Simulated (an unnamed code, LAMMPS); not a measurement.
# N in place of O at several sites of amorphous Al2O3 (175 atoms)

Aim: make N in place of O at several sites of amorphous Al2O3 (175 atoms), relax each, and compare their energies.

Program: the unnamed code. Level of theory: Kohn-Sham DFT, PBE, PAW (set soft_2), plane waves. Results are calculated unless marked as measured.

### 1. Starting point

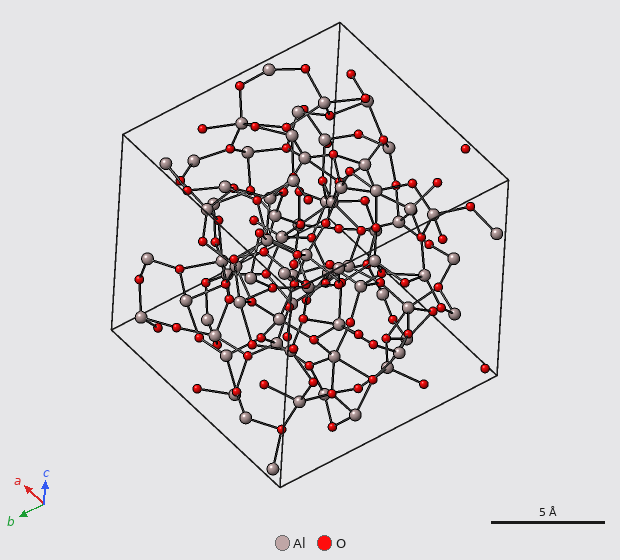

The starting structure, seen from a free direction (aluminium light grey, oxygen red). Bonds to atoms that aren't drawn are left out. Some periodic images of atoms are drawn too.

The cell holds 175 atoms: 70 Al and 105 O. Its edges and angles: a = 12.179 Å, b = 12.179 Å, c = 12.179 Å, α = 90.0°, β = 90.0°, γ = 90.0°. 175 atoms (70 Al, 105 O) placed at random at 3 g/cm³, melted at 5000 K for 10 ps at fixed volume with the Morse and Coulomb pair potential with partial charges (Pedone, Malavasi, Menziani, Cormack and Segre, J. Phys. Chem. B 110, 11780 (2006)). Quenched from 5000 K to 300 K at 50 K/ps and fixed volume, held 10 ps at zero pressure.

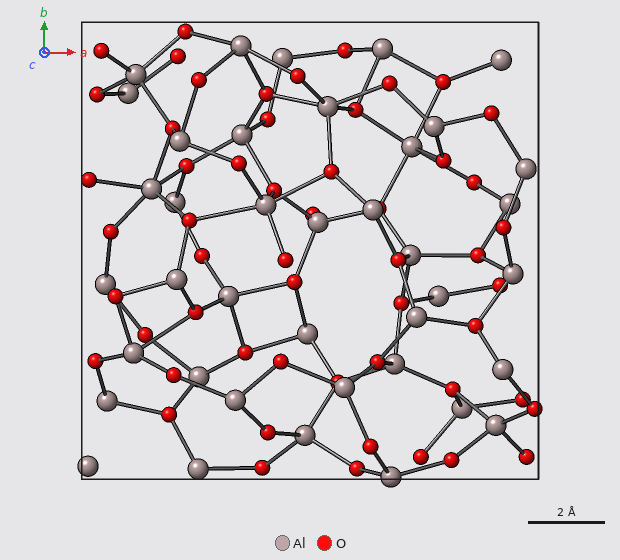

A slice 6 Å thick through the middle of the cell. Bonds to atoms that aren't drawn are left out.

Limits known from the start: The quench rate of 50 K/ps is orders of magnitude faster than experiment, which tends to freeze in extra defects. The starting topology of bonds comes from the classical model, and needn't be the one that DFT or experiment would give. The Brillouin zone is sampled at Γ only, in a cell whose shortest periodic width is 12 Å.

### 2. Single point at the start

The forces at the start show how far the geometry lies from a minimum of this functional.

Input file input.yaml:

```yaml
crystal:
  lattice:
    - [12.179, 0.0, 0.0]
    - [0.0, 12.179, 0.0]
    - [0.0, 0.0, 12.179]
  atoms:
    - { symbol: Al, position: [0.15321, 0.63566, 0.50173] }
    - { symbol: Al, position: [0.26133, 0.97702, 0.84747] }
    - { symbol: Al, position: [0.2915, 0.37944, 0.92806] }
    - { symbol: Al, position: [0.34871, 0.94832, 0.63761] }
    - { symbol: Al, position: [0.98605, 0.33584, 0.96129] }
    - { symbol: Al, position: [0.83272, 0.15589, 0.30705] }
    - { symbol: Al, position: [0.63763, 0.58963, 0.7308] }
    - { symbol: Al, position: [0.05599, 0.17138, 0.36774] }
    - { symbol: Al, position: [0.91856, 0.91728, 0.3818] }
    - { symbol: Al, position: [0.75806, 0.25722, 0.93078] }
    - { symbol: Al, position: [0.92185, 0.24019, 0.74195] }
    - { symbol: Al, position: [0.11882, 0.88574, 0.53901] }
    - { symbol: Al, position: [0.11382, 0.27628, 0.57884] }
    - { symbol: Al, position: [0.06746, 0.72525, 0.90895] }
    - { symbol: Al, position: [0.25674, 0.22421, 0.26835] }
    - { symbol: Al, position: [0.90682, 0.11827, 0.543] }
    - { symbol: Al, position: [0.48607, 0.38276, 0.78916] }
    - { symbol: Al, position: [0.03654, 0.63134, 0.13069] }
    - { symbol: Al, position: [0.95059, 0.17991, 0.10796] }
    - { symbol: Al, position: [0.83272, 0.68822, 0.00795] }
    - { symbol: Al, position: [0.33657, 0.17314, 0.68004] }
    - { symbol: Al, position: [0.78103, 0.40069, 0.30836] }
    - { symbol: Al, position: [0.25523, 0.02279, 0.40515] }
    - { symbol: Al, position: [0.4283, 0.69331, 0.21616] }
    - { symbol: Al, position: [0.58382, 0.5017, 0.18322] }
    - { symbol: Al, position: [0.66833, 0.47631, 0.96131] }
    - { symbol: Al, position: [0.01412, 0.02879, 0.73003] }
    - { symbol: Al, position: [0.97274, 0.67924, 0.70272] }
    - { symbol: Al, position: [0.51755, 0.5626, 0.418] }
    - { symbol: Al, position: [0.77132, 0.77233, 0.67066] }
    - { symbol: Al, position: [0.65776, 0.2746, 0.15079] }
    - { symbol: Al, position: [0.49776, 0.601, 0.9398] }
    [... 137 atom lines left out ...]
    - { symbol: O, position: [0.01638, 0.65547, 0.57258] }
    - { symbol: O, position: [0.58189, 0.53173, 0.84909] }
    - { symbol: O, position: [0.46592, 0.43183, 0.43926] }
    - { symbol: O, position: [0.803, 0.39073, 0.84496] }
    - { symbol: O, position: [0.39552, 0.02537, 0.36642] }
    - { symbol: O, position: [0.6998, 0.38548, 0.42947] }
kpoints:
  mp_grid: { grid: [1, 1, 1] }
hamiltonian:
  xc: pbe
scf:
  occupations: { method: fixed }
output:
  forces: true
```

The run is started by

```console
dft run input.yaml --threads 4 --pin off --max-ram 8192MiB --backend cpu --events-out ev --progress --plain --runs-dir out
```

Numbers of over 12 decimals in the logs are rounded to 6 here.

What it wrote:

```text
[...]
Pseudopotentials: kind: paw
Pseudopotential: Al, paw, valence charge 3, recommended cutoff 420 eV (normal), Al.paw
Pseudopotential: O, paw, valence charge 6, recommended cutoff 420 eV (normal), O.paw
[... 5 lines on functional and potentials left out ...]
Crystal: 175 atoms, lattice volume = 1806.487 Å³
Basis set: ecut = 420 eV, 35513 PW (Γ), exchange–correlation on 180×180×180 points (8 copies of the dense FFT grid, shifted against one another)
Bands: 595, of which v1, the nominal top of the filled ones, is band 420 counted from 1 (419 counted from 0)
Symmetry: 1 space group operations
Space group: P1 (ITA 1), of the structure as read, at distance tolerance 1.2e-4 Å
k-points: 1
[... 5 lines on functional and potentials left out ...]
Initial density: superposition of atomic densities (neutral atoms: chi_scale 0, normalization atom), corrected by the library's trained network
Initial wavefunctions: pseudopotential atomic-orbital guess
[...]
SCF iter   1: F=—  HF=-97427.414607 eV  |F-HF|=—  |Δ(HF+E_count)|=         —  Δρ=2.65e-3  dr2=1.92e-1  ethr=1.77e-3  ⟨swp⟩=5.0  Hψ=1908  notcnv=0  defer=172
preconditioner: auto → Resta (q_TF=auto, 2.401 Å⁻¹)  ε∞=3.4  [insulator: Δε(μ)=3.777 eV  Ē_g=16.229 eV  n_scr=436 (ndim 8)  ℏωp=25.3 eV  f_vac=0.029  ε∞_Penn≈3.4]
SCF iter   2: F=—  HF=-97427.383332 eV  |F-HF|=—  |Δ(HF+E_count)|=   3.13e-2  Δρ=1.40e-3  dr2=4.60e-2  ethr=2.29e-5  ⟨swp⟩=3.0  Hψ=882  notcnv=0  defer=173
SCF iter   3: F=—  HF=-97427.384055 eV  |F-HF|=—  |Δ(HF+E_count)|=   7.23e-4  Δρ=6.08e-4  dr2=1.08e-2  ethr=5.48e-6  ⟨swp⟩=3.0  Hψ=721  notcnv=0  defer=130
automatic band count: iteration 3 solves 552 bands in place of 595: the levels show a gap, and the empty bands left out lie too high to hold charge; the band table lists the bands solved (type scf.n_extra_bands for more)
SCF iter   4: F=—  HF=-97427.383074 eV  |F-HF|=—  |Δ(HF+E_count)|=   9.81e-4  Δρ=1.91e-4  dr2=6.40e-4  ethr=1.28e-6  ⟨swp⟩=2.0  Hψ=761  notcnv=0  defer=130
SCF iter   5: F=—  HF=-97427.383167 eV  |F-HF|=—  |Δ(HF+E_count)|=   9.37e-5  Δρ=1.15e-4  dr2=1.84e-4  ethr=7.62e-8  ⟨swp⟩=2.0  Hψ=773  notcnv=0  defer=130
SCF iter   6: F=—  HF=-97427.383165 eV  |F-HF|=—  |Δ(HF+E_count)|=   2.59e-6  Δρ=2.79e-5  dr2=1.34e-5  ethr=2.19e-8  ⟨swp⟩=2.0  Hψ=797  notcnv=0  defer=128
SCF iter   7: F=—  HF=-97427.386758 eV  |F-HF|=—  |Δ(HF+E_count)|=   3.59e-3  Δρ=1.14e-5  dr2=1.97e-6  ethr=1.60e-9  ⟨swp⟩=2.0  Hψ=972  notcnv=0  defer=127
SCF iter   8: F=—  HF=-97427.386760 eV  |F-HF|=—  |Δ(HF+E_count)|=   1.58e-6  Δρ=5.95e-6  dr2=5.33e-7  ethr=2.35e-10  ⟨swp⟩=2.0  Hψ=845  notcnv=0  defer=127
SCF iter   9: F=-97427.386760 eV  HF=-97427.386760 eV  |F-HF|=7.19e-9  |Δ(HF+E_count)|=   8.98e-8  Δρ=1.81e-6  dr2=4.94e-8  ethr=1.19e-11  ⟨swp⟩=2.0  Hψ=1784  notcnv=0
SCF 1 converged in 9 iterations: F = -97427.386760 eV  dr2 = 4.94e-8
[...]
SCF converged after 9 iterations
Free energy (F): -97427.386760 eV
Harris-Foulkes:  -97427.386760 eV  (|F-HF|=7.19e-9)
Internal energy: -97427.386760 eV  (E = F + TS)
E sigma→0 (E₀):  -97427.386760 eV
Fermi energy:    6.093943 eV
--- Per-component energies (eV) ---
[...]
Σ components = -97427.386760   (vs F -97427.386760, Δ=0.00e0)
--- Forces (eV/Å), atoms counted from 1 ---
  atom   1  Al    -0.20052887    -0.77472170     1.41429821
  atom   2  Al    -0.88885202    -0.79934900     0.65364921
  atom   3  Al     1.38039357     1.84745274    -1.88290371
  atom   4  Al     0.59592851    -0.12119634     0.35376525
[...]
atom 175  O     -0.33940005    -0.77592783    -1.21923296
  max |Σ_I F_I| component: 1.43e-4 eV/Å
```

Run time: 27 s. Hardware: 4 threads of Arm Neoverse V2, shared host; peak memory 2.6 GiB.

The column dr2 measures how far the density is from self-consistency, as an energy; F and HF (Harris–Foulkes) agree once it is small.

The r.m.s. force at the start is 1.1 eV/Å.

### 3. Relaxation

With the cell held, the atoms are moved downhill towards a nearby minimum.

Input file input.yaml:

```yaml
crystal:
  lattice:
    - [12.179, 0.0, 0.0]
    - [0.0, 12.179, 0.0]
    - [0.0, 0.0, 12.179]
  atoms:
    [... the 175 atom lines of step 2 ...]
kpoints:
  mp_grid: { grid: [1, 1, 1] }
hamiltonian:
  xc: pbe
scf:
  occupations: { method: fixed }
output:
  forces: true
relax:
  f_tol: 0.05
  max_steps: 120
```

What it wrote:

```text
[...]
Crystal: 175 atoms, lattice volume = 1806.487 Å³
Basis set: ecut = 420 eV, 35513 PW (Γ), exchange–correlation on 180×180×180 points (8 copies of the dense FFT grid, shifted against one another)
Bands: 595, of which v1, the nominal top of the filled ones, is band 420 counted from 1 (419 counted from 0)
Symmetry: 1 space group operations
[...]
k-points: 1
[...]
SCF iter   1: F=—  HF=-97427.414608 eV  |F-HF|=—  |Δ(HF+E_count)|=         —  Δρ=2.65e-3  dr2=1.92e-1  ethr=1.77e-3  ⟨swp⟩=5.0  Hψ=1908  notcnv=0  defer=172
[...]
SCF iter   6: F=-97427.386755 eV  HF=-97427.386752 eV  |F-HF|=2.61e-6  |Δ(HF+E_count)|=   8.85e-6  Δρ=2.79e-5  dr2=1.35e-5  ethr=7.44e-9  ⟨swp⟩=2.0  Hψ=1773  notcnv=0
SCF 1 converged in 6 iterations: F = -97427.386755 eV  dr2 = 1.35e-5
[...]
relax step   1: F+E_penalty+E_count = -97427.38675508 eV  Δ(F+E_penalty+E_count) = +0.000e0 eV  max|allowed force component| = 4.344e0 eV/Å  Δτ_max = 0.0000 Å  (6 SCF iters, dr2 threshold 6.25e-5 eV, accepted)
[... from here on, the SCF cycles and remarks between the steps are left out ...]
relax step   2: F+E_penalty+E_count = -97434.25674048 eV  Δ(F+E_penalty+E_count) = -6.870e0 eV  max|allowed force component| = 2.807e0 eV/Å  Δτ_max = 0.1127 Å  (6 SCF iters, dr2 threshold 1.00e-4 eV, accepted)
relax step   3: F+E_penalty+E_count = -97439.77566676 eV  Δ(F+E_penalty+E_count) = -5.519e0 eV  max|allowed force component| = 7.718e-1 eV/Å  Δτ_max = 0.2000 Å  (7 SCF iters, dr2 threshold 1.00e-4 eV, accepted)
relax step   4: F+E_penalty+E_count = -97440.59304368 eV  Δ(F+E_penalty+E_count) = -8.174e-1 eV  max|allowed force component| = 2.292e-1 eV/Å  Δτ_max = 0.2000 Å  (7 SCF iters, dr2 threshold 4.50e-5 eV, accepted)
relax step   5: F+E_penalty+E_count = -97440.80957920 eV  Δ(F+E_penalty+E_count) = -2.165e-1 eV  max|allowed force component| = 1.431e-1 eV/Å  Δτ_max = 0.2000 Å  (8 SCF iters, dr2 threshold 3.97e-6 eV, accepted)
relax step   6: F+E_penalty+E_count = -97440.92044349 eV  Δ(F+E_penalty+E_count) = -1.109e-1 eV  max|allowed force component| = 1.789e-1 eV/Å  Δτ_max = 0.2000 Å  (9 SCF iters, accepted)
relax step   7: F+E_penalty+E_count = -97440.99695827 eV  Δ(F+E_penalty+E_count) = -7.651e-2 eV  max|allowed force component| = 3.158e-1 eV/Å  Δτ_max = 0.2000 Å  (7 SCF iters, dr2 threshold 1.25e-5 eV, accepted)
relax step   8: F+E_penalty+E_count = -97441.05699105 eV  Δ(F+E_penalty+E_count) = -6.003e-2 eV  max|allowed force component| = 7.980e-2 eV/Å  Δτ_max = 0.2000 Å  (6 SCF iters, dr2 threshold 9.97e-5 eV, accepted)
relax step   9: F+E_penalty+E_count = -97441.06473523 eV  Δ(F+E_penalty+E_count) = -7.744e-3 eV  max|allowed force component| = 2.538e-1 eV/Å  Δτ_max = 0.1526 Å  (9 SCF iters, accepted)
relax step  10: F+E_penalty+E_count = -97441.05476437 eV  Δ(F+E_penalty+E_count) = +9.971e-3 eV  max|allowed force component| = 5.183e-1 eV/Å  Δτ_max = 0.1704 Å  (7 SCF iters, dr2 threshold 4.11e-6 eV, rejected (line search))
relax step  11: F+E_penalty+E_count = -97441.15224311 eV  Δ(F+E_penalty+E_count) = -8.751e-2 eV  max|allowed force component| = 1.578e-1 eV/Å  Δτ_max = 0.0852 Å  (9 SCF iters, accepted)
relax step  12: F+E_penalty+E_count = -97441.21056974 eV  Δ(F+E_penalty+E_count) = -5.833e-2 eV  max|allowed force component| = 1.095e-1 eV/Å  Δτ_max = 0.1000 Å  (6 SCF iters, dr2 threshold 9.64e-6 eV, accepted)
relax step  13: F+E_penalty+E_count = -97441.28080404 eV  Δ(F+E_penalty+E_count) = -7.023e-2 eV  max|allowed force component| = 8.798e-2 eV/Å  Δτ_max = 0.1500 Å  (7 SCF iters, dr2 threshold 4.63e-6 eV, accepted)
relax step  14: F+E_penalty+E_count = -97441.18725454 eV  Δ(F+E_penalty+E_count) = +9.355e-2 eV  max|allowed force component| = 1.047e0 eV/Å  Δτ_max = 0.1893 Å  (8 SCF iters, dr2 threshold 3.72e-6 eV, rejected (line search))
relax step  15: F+E_penalty+E_count = -97441.35474212 eV  Δ(F+E_penalty+E_count) = -7.394e-2 eV  max|allowed force component| = 1.694e-1 eV/Å  Δτ_max = 0.0947 Å  (9 SCF iters, accepted)
relax step  16: F+E_penalty+E_count = -97441.42337653 eV  Δ(F+E_penalty+E_count) = -6.863e-2 eV  max|allowed force component| = 1.541e-1 eV/Å  Δτ_max = 0.0974 Å  (6 SCF iters, dr2 threshold 1.85e-5 eV, accepted)
relax step  17: F+E_penalty+E_count = -97441.49833094 eV  Δ(F+E_penalty+E_count) = -7.495e-2 eV  max|allowed force component| = 4.239e-1 eV/Å  Δτ_max = 0.1498 Å  (6 SCF iters, dr2 threshold 1.97e-5 eV, accepted)
relax step  18: F+E_penalty+E_count = -97441.61892278 eV  Δ(F+E_penalty+E_count) = -1.206e-1 eV  max|allowed force component| = 2.883e-1 eV/Å  Δτ_max = 0.2000 Å  (6 SCF iters, dr2 threshold 1.00e-4 eV, accepted)
relax step  19: F+E_penalty+E_count = -97441.73703830 eV  Δ(F+E_penalty+E_count) = -1.181e-1 eV  max|allowed force component| = 1.799e-1 eV/Å  Δτ_max = 0.2000 Å  (6 SCF iters, dr2 threshold 3.84e-5 eV, accepted)
relax step  20: F+E_penalty+E_count = -97441.85860001 eV  Δ(F+E_penalty+E_count) = -1.216e-1 eV  max|allowed force component| = 1.023e-1 eV/Å  Δτ_max = 0.2000 Å  (7 SCF iters, dr2 threshold 1.26e-5 eV, accepted)
relax step  21: F+E_penalty+E_count = -97441.94315640 eV  Δ(F+E_penalty+E_count) = -8.456e-2 eV  max|allowed force component| = 1.207e-1 eV/Å  Δτ_max = 0.2000 Å  (7 SCF iters, dr2 threshold 3.39e-6 eV, accepted)
relax step  22: F+E_penalty+E_count = -97441.92737299 eV  Δ(F+E_penalty+E_count) = +1.578e-2 eV  max|allowed force component| = 2.575e-1 eV/Å  Δτ_max = 0.1314 Å  (7 SCF iters, dr2 threshold 4.71e-6 eV, rejected (line search))
relax step  23: F+E_penalty+E_count = -97441.96591676 eV  Δ(F+E_penalty+E_count) = -2.276e-2 eV  max|allowed force component| = 4.722e-2 eV/Å  Δτ_max = 0.0657 Å  (9 SCF iters, accepted)
relax step  24: F+E_penalty+E_count = -97441.96321623 eV  Δ(F+E_penalty+E_count) = +2.701e-3 eV  max|allowed force component| = 2.228e-1 eV/Å  Δτ_max = 0.0799 Å  (9 SCF iters, rejected (line search))
relax step  25: F+E_penalty+E_count = -97441.97076561 eV  Δ(F+E_penalty+E_count) = -4.849e-3 eV  max|allowed force component| = 2.059e-1 eV/Å  Δτ_max = 0.0389 Å  (8 SCF iters, accepted)
relax step  26: F+E_penalty+E_count = -97441.97910817 eV  Δ(F+E_penalty+E_count) = -8.343e-3 eV  max|allowed force component| = 7.520e-2 eV/Å  Δτ_max = 0.0500 Å  (5 SCF iters, dr2 threshold 6.50e-6 eV, accepted)
relax step  27: F+E_penalty+E_count = -97441.99136579 eV  Δ(F+E_penalty+E_count) = -1.226e-2 eV  max|allowed force component| = 1.117e-1 eV/Å  Δτ_max = 0.0737 Å  (8 SCF iters, accepted)
relax step  28: F+E_penalty+E_count = -97442.01538965 eV  Δ(F+E_penalty+E_count) = -2.402e-2 eV  max|allowed force component| = 2.332e-1 eV/Å  Δτ_max = 0.1099 Å  (9 SCF iters, accepted)
relax step  29: F+E_penalty+E_count = -97442.02312306 eV  Δ(F+E_penalty+E_count) = -7.733e-3 eV  max|allowed force component| = 4.603e-1 eV/Å  Δτ_max = 0.1290 Å  (5 SCF iters, dr2 threshold 5.44e-5 eV, accepted)
relax step  30: F+E_penalty+E_count = -97442.06148829 eV  Δ(F+E_penalty+E_count) = -3.837e-2 eV  max|allowed force component| = 6.725e-2 eV/Å  Δτ_max = 0.1124 Å  (6 SCF iters, dr2 threshold 1.00e-4 eV, accepted)
relax step  31: F+E_penalty+E_count = -97442.06536052 eV  Δ(F+E_penalty+E_count) = -3.872e-3 eV  max|allowed force component| = 4.235e-2 eV/Å  Δτ_max = 0.0431 Å  (8 SCF iters, accepted)
SCF converged after 8 iterations
Free energy (F): -97442.065361 eV
[...]
Internal energy: -97442.065361 eV  (E = F + TS)
E sigma→0 (E₀):  -97442.065361 eV
Fermi energy:    6.010090 eV
[...]
Σ components = -97442.065361   (vs F -97442.065361, Δ=0.00e0)
--- Forces (eV/Å), atoms counted from 1 ---
  atom   1  Al    -0.00479457    -0.00607160    -0.00125397
  atom   2  Al     0.00257918     0.00415024    -0.00587905
  atom   3  Al     0.01230529     0.01734234    -0.00352854
  atom   4  Al     0.00321895    -0.01339755    -0.00213405
[...]
atom 175  O      0.00276166    -0.00543099    -0.00282333
  max |Σ_I F_I| component: 9.10e-5 eV/Å
--- Relaxed structure (31 steps of the walk, 27 accepted, 0 SCFs on fresh bases) ---
  F+E_penalty+E_count = -97442.06536052 eV   max|allowed force component| = 4.235e-2 eV/Å
  atoms:
    - { symbol: Al, position: [0.144091, 0.640882, 0.527560] }
    - { symbol: Al, position: [0.336684, 1.008857, 0.865664] }
    - { symbol: Al, position: [0.285596, 0.391982, 0.922146] }
    - { symbol: Al, position: [0.375728, 0.971297, 0.648456] }
[...]
- { symbol: O, position: [0.707790, 0.383827, 0.432604] }
```

It took 11 min on 4 threads; peak memory 2.6 GiB; 44 min of CPU time.

The relaxation converged after 31 steps, 14.7 eV below its start, with a largest force component of 0.042 eV/Å.

(Continued in part 2 of 3.)

[Logs are printed without paths, hosts, clocks, repeated set-up lines and the standing remarks that a program may print on its own settings, such as how far it seeks lower states.]

[Hosts, paths, dates, database ids (printed as entryN), source tags and the programs' standing remarks are cut or masked in the printed files.]
